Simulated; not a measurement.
# Atomic motion in the optical modes of LaRhSi₃

LaRhSi₃ in the tetragonal space group I4mm, with a = 4.238 Å and c = 9.799 Å. The arrows show how the atoms move in two of the vibrations at the zone centre; half a period later all arrows turn round. Modes computed with PBEsol by linear response, at the computed lattice constants.

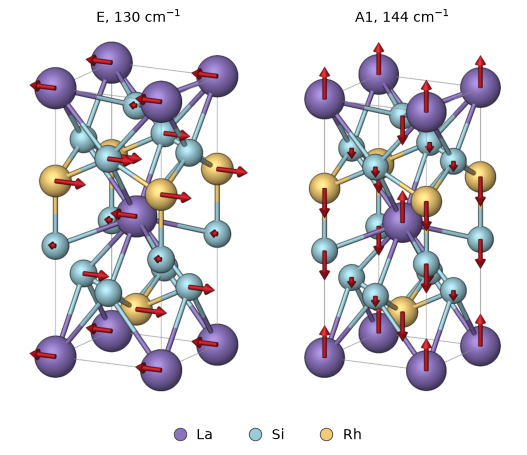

The E mode at 130 cm⁻¹ is twofold, so the motion can also point elsewhere; in it Rh has 46 % of the kinetic energy. The A1 mode at 144 cm⁻¹: La has 54 % of the kinetic energy.

The run (DFPT phonons, PBEsol, LaSi3Rh, 5 atoms, k-mesh 12×12×12, cutoff 420 eV) took 9.8 s on 1 × NVIDIA GB200 (shared by up to 2 runs) with 16 threads of Arm Neoverse V2, shared host.
